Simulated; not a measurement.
## PbSe (Clausthalite): dynamical quadrupoles

How large are the quadrupole terms of the long-range electron–phonon coupling in PbSe (Clausthalite)?

Method: DFT PBE, scalar-relativistic, plane waves, norm-conserving pseudopotentials.

In doubt: the program warns that the response may not be converged on this k-mesh (step 3), which bears on dielectric and field responses.

### Step 1. The starting structure

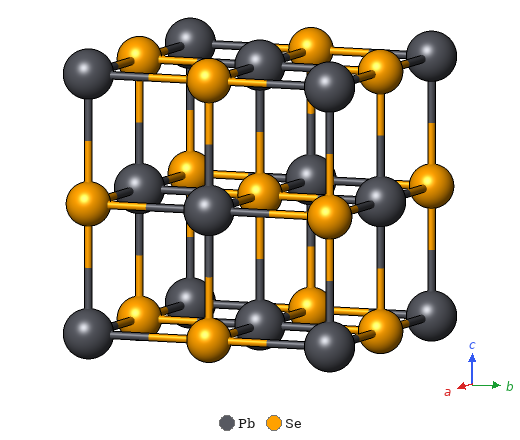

The starting structure, seen slightly off an axis (lead dark grey, selenium orange). This picture shows the conventional cell, with its axes. Some periodic images of atoms are drawn too.

Coordinates:

```cif
data_structure
_symmetry_space_group_name_H-M 'Fm-3m'
_symmetry_Int_Tables_number 225
_cell_length_a 6.1213
_cell_length_b 6.1213
_cell_length_c 6.1213
_cell_angle_alpha 90.000
_cell_angle_beta 90.000
_cell_angle_gamma 90.000
_cell_volume 229.37
loop_
_atom_site_label
_atom_site_type_symbol
_atom_site_symmetry_multiplicity
_atom_site_Wyckoff_symbol
_atom_site_fract_x
_atom_site_fract_y
_atom_site_fract_z
_atom_site_occupancy
Pb1 Pb 4 a 0.00000 0.00000 0.00000 1
Se1 Se 4 b 0.50000 0.00000 0.00000 1
```

### Step 2. The cell as tabulated

The cell keeps its given size, so that the results do not carry the functional's error in volume. Symmetry or small forces leave the ions in place.

Input file input.yaml:

```yaml
crystal:
  lattice:
    - [0.0, 3.06065, 3.06065]
    - [3.06065, 0.0, 3.06065]
    - [3.06065, 3.06065, 0.0]
  atoms:
    - { symbol: Pb, position: [0.0, 0.0, 0.0] }
    - { symbol: Se, position: [0.5, 0.5, 0.5] }
kpoints:
  mp_grid: { grid: [10, 10, 10] }
hamiltonian:
  xc: pbe
  pseudopotentials: { kind: nc }
scf:
  occupations: { method: gaussian, width: 0.01 }
output:
  forces: true
  stress: true
  eigenvalues: true
  populations: true
  write_density: true
  write_potential: true
  elf: true
  volumetric_format: npy
```

The run is started by

```sh
$ dft run input.yaml --threads 4 --pin off --max-ram 9216MiB --backend cpu --events-out ev --progress --plain --runs-dir out
```

Numbers of over 12 decimals in the logs are rounded to 6 here.

Output:

```text
Engine: dft, aarch64-unknown-linux-gnu
Pseudopotentials: kind: nc
Pseudopotential: Pb, nc, valence charge 14, recommended cutoff 850 eV (normal), Pb.nc.paw
Pseudopotential: Se, nc, valence charge 16, recommended cutoff 1170.089609 eV (normal), Se.nc.paw
Functional definition: PBE
  parameter kappa = 0.804
  parameter beta = 0.066725
  exchange = pbe_x(kappa = kappa, mu = beta*pi^2/3)
  correlation = pbe_c(beta = beta)
Crystal: 2 atoms, lattice volume = 57.342 Å³
Basis set: ecut = 1170.089609 eV, 5161 PW (Γ), exchange–correlation on 100×100×100 points (8 copies of the dense FFT grid, shifted against one another)
Bands: 19, of which v1, the nominal top of the filled ones, is band 15 counted from 1 (14 counted from 0)
Symmetry: 48 space group operations
Space group: Fm-3m (ITA 225), of the structure as read, at distance tolerance 3.9e-5 Å
k-points: 47 of 1000
Non-local potential: Pb, projectors of the file, l = 0: 3, l = 1: 3, l = 2: 2, l = 3: 1
Non-local potential: Se, projectors of the file, l = 0: 2, l = 1: 2, l = 2: 2
Initial density: superposition of atomic densities (chi_scale 0.1, normalization cell, long waves kept (reshape's long-wave potential 0.00 eV rms))
Initial wavefunctions: pseudopotential atomic-orbital guess
Functional: x = pbe(κ = 0.804, μ = 0.219515), c = pbe(β = 0.066725)
SCF iter   1: F=—  HF=-5554.891845 eV  |F-HF|=—  |Δ(HF+E_count)|=         —  Δρ=2.08e-2  dr2=3.56e-1  ethr=3.10e-3  ⟨swp⟩=13.7  Hψ=7852  notcnv=0
preconditioner: auto → none  [insulator: Δε(μ)=0.442 eV  Ē_g=15.257 eV  σ=0.010 eV  W_gap=1.00  n_scr=14 (ndim 8)  ℏωp=21.9 eV  f_vac=0.000  D(μ)=0.00/eV (n_scr^D=0)  ε∞_Penn≈3.1]
SCF iter   2: F=—  HF=-5554.816972 eV  |F-HF|=—  |Δ(HF+E_count)|=   7.49e-2  Δρ=8.99e-3  dr2=4.05e-2  ethr=1.19e-3  ⟨swp⟩=5.4  Hψ=2503  notcnv=0
SCF iter   3: F=—  HF=-5554.811905 eV  |F-HF|=—  |Δ(HF+E_count)|=   5.07e-3  Δρ=3.85e-3  dr2=8.81e-3  ethr=1.35e-4  ⟨swp⟩=5.7  Hψ=2776  notcnv=0
SCF iter   4: F=—  HF=-5554.812439 eV  |F-HF|=—  |Δ(HF+E_count)|=   5.35e-4  Δρ=8.87e-4  dr2=1.93e-4  ethr=2.94e-5  ⟨swp⟩=5.0  Hψ=2138  notcnv=0
SCF iter   5: F=—  HF=-5554.812566 eV  |F-HF|=—  |Δ(HF+E_count)|=   1.27e-4  Δρ=2.03e-4  dr2=8.03e-6  ethr=6.42e-7  ⟨swp⟩=4.4  Hψ=2411  notcnv=0
SCF iter   6: F=—  HF=-5554.812433 eV  |F-HF|=—  |Δ(HF+E_count)|=   1.33e-4  Δρ=8.73e-5  dr2=1.91e-6  ethr=2.68e-8  ⟨swp⟩=4.3  Hψ=2182  notcnv=0
SCF iter   7: F=—  HF=-5554.812432 eV  |F-HF|=—  |Δ(HF+E_count)|=   9.81e-7  Δρ=2.31e-5  dr2=1.09e-7  ethr=6.37e-9  ⟨swp⟩=3.9  Hψ=2072  notcnv=0
SCF iter   8: F=-5554.812432 eV  HF=-5554.812432 eV  |F-HF|=4.97e-9  |Δ(HF+E_count)|=   6.85e-8  Δρ=3.53e-6  dr2=6.04e-9  ethr=3.33e-10  ⟨swp⟩=19.0  Hψ=10087  notcnv=0
SCF 1 converged in 8 iterations: F = -5554.812432 eV  dr2 = 6.04e-9
  Residual-converged pass: ⟨swp⟩=1.0  Hψ=1083  notcnv=0  max |occ|·‖R‖ = 7.1e-9 eV (tolerance 1.0e-8 eV)  dr2=6.04e-9  max |Δocc| = 3.2e-101
SCF converged after 8 iterations
Free energy (F): -5554.812432 eV
Harris-Foulkes:  -5554.812432 eV  (|F-HF|=4.97e-9)
Internal energy: -5554.812432 eV  (E = F + TS)
E sigma→0 (E₀):  -5554.812432 eV
Fermi energy:    9.641687 eV
--- Per-component energies (eV) ---
  E_band       = -411.705548
  E_kinetic    = 3109.997336
  E_local      = -3904.499752  (includes V_loc(G=0)·N_el)
  E_nonlocal   = -1559.519566
  E_hartree    = 1362.940838
  E_xc         = -1552.024029
  E_vxc        = -783.570624  (∫ρ·V_xc dr)
  E_ewald      = -3011.707258
  E_smearing   = -0.000000  (= −TS)
  E_closure    = -0.000000  (closes the sum)
  Σ components = -5554.812432   (vs F -5554.812432, Δ=0.00e0)
--- Forces (eV/Å), atoms counted from 1 ---
  atom   1  Pb    -0.00000000    -0.00000000    -0.00000000
  atom   2  Se     0.00000000    -0.00000000     0.00000000
  max |Σ_I F_I| component: 1.34e-27 eV/Å
--- Stress (GPa, compression-positive) ---
        2.445060      -0.000000       0.000000
        0.000000       2.445060      -0.000000
       -0.000000       0.000000       2.445060
  P = ⅓ Tr σ = 2.4451 GPa (24.451 kbar)
--- Band table (eV; the first three rows and the last of 47) ---
  k-point 0: bands = [... 11 lower, 3.1901, 7.6136, 7.6136, 7.6136, 14.2123, 14.2123, 14.2123, 16.0163]
  k-point 1: bands = [... 11 lower, 2.9293, 7.6399, 7.6399, 7.7988, 13.4524, 13.7454, 13.7454, 15.8733]
  k-point 2: bands = [... 11 lower, 2.2971, 7.7180, 7.7180, 8.2167, 12.2261, 12.8547, 12.8547, 15.8601]
  k-point 46: bands = [... 11 lower, 1.5305, 5.0127, 5.5363, 8.3276, 11.8416, 14.0971, 14.7768, 16.4724]
--- Löwdin populations: 2 sites ---
  site symbol       q [e]
     0     Pb     13.6245
     1     Se     16.3174
  spilling = 0.001935 (of n_electrons = 30.000000)
```

Wall time 4.3 s (4 threads of Arm Neoverse V1, shared host); peak memory 0.51 GiB.

Numbers from this step:

```
free energy                         : -5554.8124 eV
pressure                            : 2.445 GPa
energy per atom                     : -2777.4062 eV
volume per atom                     : 28.67 Å³
VBM k                               : 0, 0, -0.5
CBM k                               : 0, 0, -0.5
gap on the ground-state mesh        : 0.2903 eV
direct gap on the ground-state mesh : 0.2903 eV
```

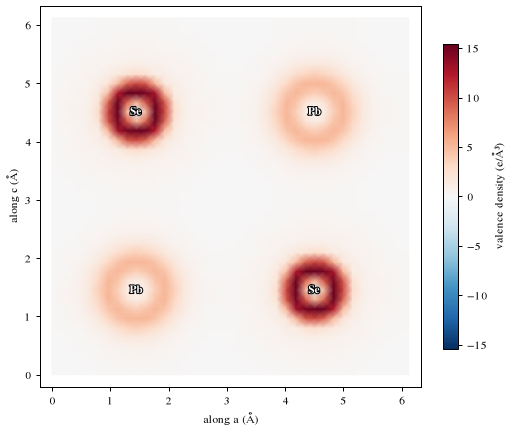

Valence density in the ac plane of the conventional cell at fractional y = 0.000, with atoms of Pb and Se within 0.2 Å of it. It is the smooth field of the valence electrons, not physical close to the nuclei. The map starts off the cell's origin, so that atoms lie inside it.

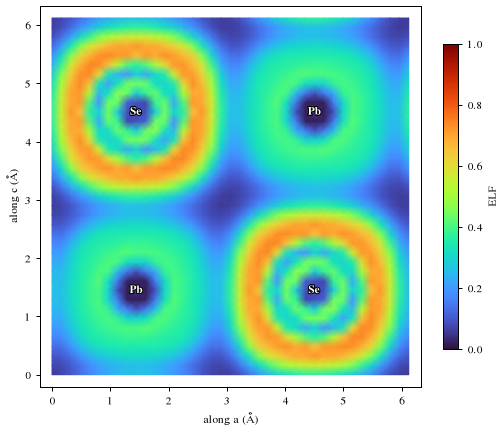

ELF in the ac plane of the conventional cell at fractional y = 0.000, with atoms of Pb and Se within 0.2 Å of it. It is the smooth field of the valence electrons, not physical close to the nuclei. The map starts off the cell's origin, so that atoms lie inside it.

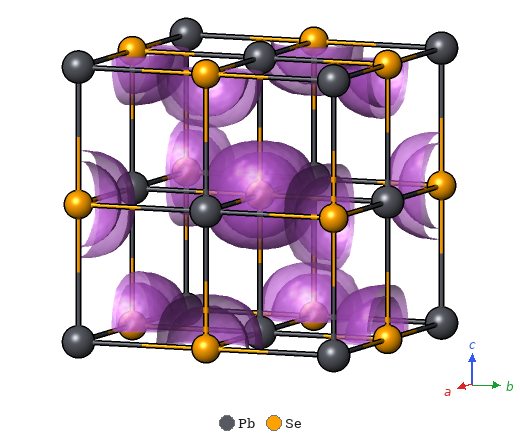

Surface of ELF = 0.66.

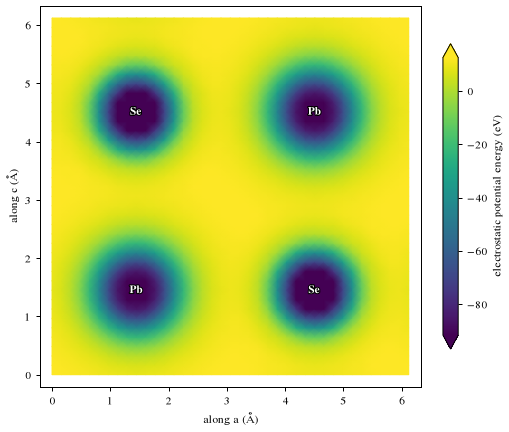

Electrostatic potential energy in the ac plane of the conventional cell at fractional y = 0.000, with atoms of Pb and Se within 0.2 Å of it. With pseudopotentials it is smooth inside the atoms' cores, unlike the true potential. The map starts off the cell's origin, so that atoms lie inside it.

The run ends at a pressure of 2.45 GPa.

### Step 3. Dynamical quadrupoles, k-mesh 10×10×10

Beyond the dipole, a moving atom induces a quadrupole, which enters the long-range coupling of acoustic modes.

input.yaml, the sections that differ from step 2:

```yaml
scf:
  occupations: { method: fixed }
output:
  eigenvalues: true
phonons:
  method: dfpt
  dielectric: true
  rigid_motions: translations
  dynamical_quadrupoles: true
# crystal, kpoints, hamiltonian: as in step 2
```

Output:

```text
[...]
Crystal: 2 atoms, lattice volume = 57.342 Å³
Basis set: ecut = 1170.089609 eV, 5161 PW (Γ), exchange–correlation on 100×100×100 points (8 copies of the dense FFT grid, shifted against one another)
Bands: 19, of which v1, the nominal top of the filled ones, is band 15 counted from 1 (14 counted from 0)
Symmetry: 48 space group operations
k-points: 102 of 1000 (irreducible under 8 space group operations, time reversal used)
[...]
SCF iter   1: F=—  HF=-5554.892241 eV  |F-HF|=—  |Δ(HF+E_count)|=         —  Δρ=2.09e-2  dr2=3.57e-1  ethr=3.10e-3  ⟨swp⟩=8.4  Hψ=9886  notcnv=0  defer=156
[...]
SCF iter   9: F=-5554.812432 eV  HF=-5554.812432 eV  |F-HF|=1.36e-11  |Δ(HF+E_count)|=   3.72e-9  Δρ=6.66e-7  dr2=9.02e-11  ethr=1.00e-12  ⟨swp⟩=22.1  Hψ=27755  notcnv=0
SCF 1 converged in 9 iterations: F = -5554.812432 eV  dr2 = 9.02e-11
NSCF: frozen V_eff on 15 k-points
DFPT response loops at Γ: preconditioner auto → none (the input reference at scf.mixing.eps_inf says where Resta's filter doesn't serve); β = 0.50; Broyden in place of MSR1
WARN: field response: the 10×10×10 k-mesh looks too coarse for the field response at k = (0.0000, 0.0000, -0.5000), direct gap 0.290 eV: take ε∞, Z* and everything formed from them as unconverged in the mesh. The response there varies over an interband length of 4.31 Å as this mesh's differences read it, which a coarse mesh reads short; the mesh's real-space period, 43.3 Å, is under 14 times that, 60.3 Å: field_mesh: auto, beside no phonons.dynamical_quadrupoles, solves it inside a basis that this mesh spans and, under method: fd, where it gets none, on a denser mesh; else type a denser kpoints.mp_grid, and compare
SCF converged after 9 iterations
Free energy (F): -5554.812432 eV
[...]
Internal energy: -5554.812432 eV  (E = F + TS)
E sigma→0 (E₀):  -5554.812432 eV
Fermi energy:    9.496521 eV
[...]
--- Band table (eV; the first three rows and the last of 102) ---
  k-point 0: bands = [... 11 lower, 3.1901, 7.6136, 7.6136, 7.6136, 14.2123, 14.2123, 14.2123, 16.0163]
  k-point 1: bands = [... 11 lower, 2.9292, 7.6398, 7.6398, 7.7988, 13.4524, 13.7454, 13.7454, 15.8733]
  k-point 2: bands = [... 11 lower, 2.2971, 7.7179, 7.7179, 8.2166, 12.2261, 12.8547, 12.8547, 15.8601]
  k-point 101: bands = [... 11 lower, 1.5305, 5.0127, 5.5362, 8.3276, 11.8416, 14.0971, 14.7767, 16.4724]
--- Phonons (Γ-DFPT): 2 representative perturbations + reference, on 102 of 1000 k-points (Σ response iterations 13) ---
  k mesh reduced under 8 symmetry operations, with k and −k counted as one. Each operation leaves every solved perturbation unchanged. A smaller set is not considered because the run solves the response to a homogeneous field
  ASR residual: 9.605e-4 → 0.000e0 eV/Å²; symmetrization residual: 3.452e-4 eV/Å²
  ASR residual per site (eV/Å²): 8.41e-4 9.60e-4
  Γ frequencies (cm⁻¹): 0.00 0.00 0.00 54.96 54.96 54.96
  ε∞ (high-frequency dielectric tensor):
       21.433382     0.000000    -0.000000
        0.000000    21.433382    -0.000000
        0.000000    -0.000000    21.433382
  ε⁰ (static dielectric tensor: ions relaxed, cell fixed):
      131.961854    -0.000000     0.000000
       -0.000000   131.961854     0.000000
        0.000000     0.000000   131.961854
  ε⁰ − ε∞ (ionic part):
      110.528472    -0.000000     0.000000
       -0.000000   110.528472     0.000000
        0.000000     0.000000   110.528472
  softest optical mode at Γ: 54.96 cm⁻¹; the repairs (sum rule, projections) moved no ω² at Γ by more than (3.23 cm⁻¹)²
  Born effective charges Z* (e; rows j = field, columns β = displacement):
    site 0:
         4.71616    0.00000    0.00000
        -0.00000    4.71616    0.00000
        -0.00000   -0.00000    4.71616
    site 1:
        -4.71616   -0.00000   -0.00000
         0.00000   -4.71616   -0.00000
         0.00000    0.00000   -4.71616
  Z* charge neutrality: 7.406e-5 e pre-enforcement
  k-mesh period / interband length: 43.3 Å / 4.31 Å = 10.04 at k = (0.0000, 0.0000, -0.5000), direct gap 0.290 eV — UNDER 14: by this measure the k-mesh is too coarse for the response
  optical modes at Γ without the LO–TO term, one row a degenerate level:
      ω (cm⁻¹)  modes    IR ((D/Å)²/amu)
         54.96      3            26.9233
  optical modes at Γ + LO–TO along q̂ = [1.0000, 0.0000, 0.0000]:
      ω (cm⁻¹)  modes    IR ((D/Å)²/amu)
         54.96      2            17.9489
        136.36      1             8.9744
  optical modes at Γ + LO–TO along q̂ = [0.0000, 1.0000, 0.0000]:
      ω (cm⁻¹)  modes    IR ((D/Å)²/amu)
         54.96      2            17.9489
        136.36      1             8.9744
  optical modes at Γ + LO–TO along q̂ = [0.0000, 0.0000, 1.0000]:
      ω (cm⁻¹)  modes    IR ((D/Å)²/amu)
         54.96      2            17.9489
        136.36      1             8.9744
  Dynamical quadrupoles Q (e·Å), at zero macroscopic field:
    site 0          xx        yy        zz        yz        xz        xy
      x         0.0000    0.0000    0.0000    0.0000    0.0000    0.0000
      y         0.0000    0.0000    0.0000    0.0000    0.0000    0.0000
      z         0.0000    0.0000    0.0000    0.0000    0.0000    0.0000
    site 1          xx        yy        zz        yz        xz        xy
      x         0.0000    0.0000    0.0000    0.0000    0.0000    0.0000
      y         0.0000    0.0000    0.0000    0.0000    0.0000    0.0000
      z         0.0000    0.0000    0.0000    0.0000    0.0000    0.0000
  Q's dependence on the step in q: 0.00e0 e·Å; a scale of what the loops' stops leave: 0.00e0 e·Å; fit residual: 0.00e0 e·Å
  Clamped-ion proper piezoelectric tensor, from the sum of Q over the cell (C/m²):
                    xx        yy        zz        yz        xz        xy
      x        0.00000   0.00000   0.00000   0.00000   0.00000   0.00000
      y        0.00000   0.00000   0.00000   0.00000   0.00000   0.00000
      z        0.00000   0.00000   0.00000   0.00000   0.00000   0.00000
```

It took 92 s on 4 threads; peak memory 2.1 GiB.

This step gave:

| Property | Result |
| --- | --- |
| Γ frequencies | 0, 0, 0, 54.96, 54.96, 54.96 cm⁻¹ (negative: imaginary), no LO-TO term |
| point group | m-3m |

ε∞:

```
21.43  0.00  0.00
 0.00 21.43  0.00
 0.00  0.00 21.43
```

Born charge (rows field, columns displacement) (e), principal values of the symmetric part by kind of site:

```csv
atom,atoms with these values,low,middle,high,mean
Pb1,1,4.72,4.72,4.72,4.72
Se2,1,-4.72,-4.72,-4.72,-4.72
```

In full for Pb1:

```
4.72 0.00 0.00
0.00 4.72 0.00
0.00 0.00 4.72
```

ε₀ (ions relaxed, fixed cell):

```
132.0   0.0   0.0
  0.0 132.0   0.0
  0.0   0.0 132.0
```

No LO-TO term; unit eigenvectors of the mass-weighted matrix. Modes at Γ, with each element's share of the kinetic energy:

```csv
mode,frequency (cm⁻¹),symmetry,Pb %,Se %
1,0.0,T1u,72,28
2,0.0,T1u,72,28
3,0.0,T1u,72,28
4,55.0,T1u,28,72
5,55.0,T1u,28,72
6,55.0,T1u,28,72
```

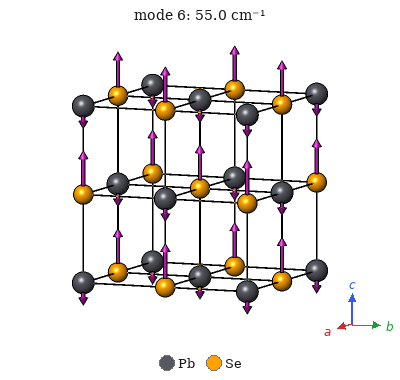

Displacement patterns of mode 6 at Γ; arrows are exaggerated. Some periodic images of atoms are drawn too.

Transverse modes. Infrared lines, with heights relative to the strongest:

```csv
position (cm⁻¹),label,"IR intensity ((D/A)^2/amu), degenerate modes summed, relative"
55,T1u,100
```

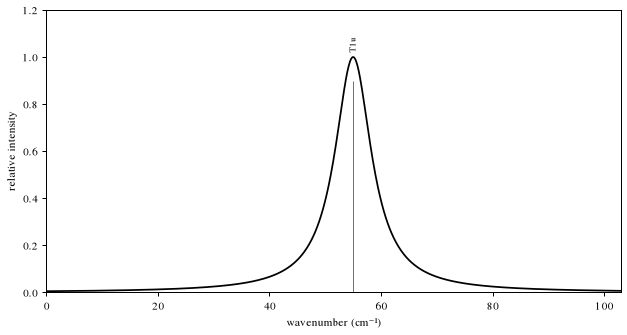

The infrared spectrum, broadened with Lorentzians of width 8 cm⁻¹; bars mark the lines.

Lorentz oscillators from the run's modes, damping 2 % of each frequency (typed, at least 3 cm⁻¹). Reflectivity, E along x against wavenumber; read off at these points:

```csv
wavenumber (cm⁻¹),"reflectivity, E along x"
10.0,0.709
20.0,0.720
30.0,0.741
40.0,0.779
50.0,0.855
60.0,0.973
70.0,0.98
80.0,0.98
81.8,0.98
90.0,0.977
100.0,0.972
110.0,0.959
120.0,0.928
130.0,0.798
```

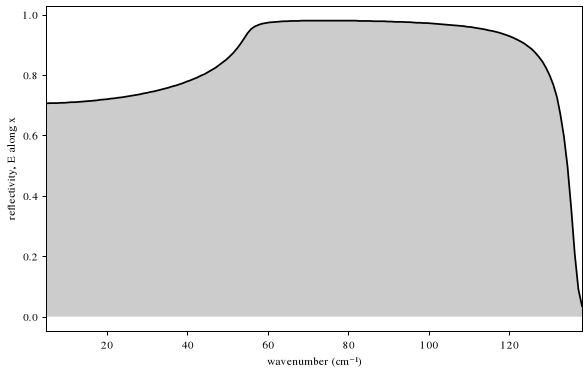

Reflectivity, E along x, plotted against wavenumber.

Quadrupole components over 0.05 e·Å (displacement β, moment γδ):

```csv
atom,β,γδ,Q (e·Å)
```

(Part 1 of 2 ends here.)

[Launcher and loader lines and one remark on files are left out of these logs.]

[Logs are printed without paths, hosts, clocks, repeated set-up lines and the standing remarks that a program may print on its own settings, such as how far it seeks lower states.]

[Hosts, paths, dates, database ids (printed as entryN), source tags and the programs' standing remarks are cut or masked in the printed files.]
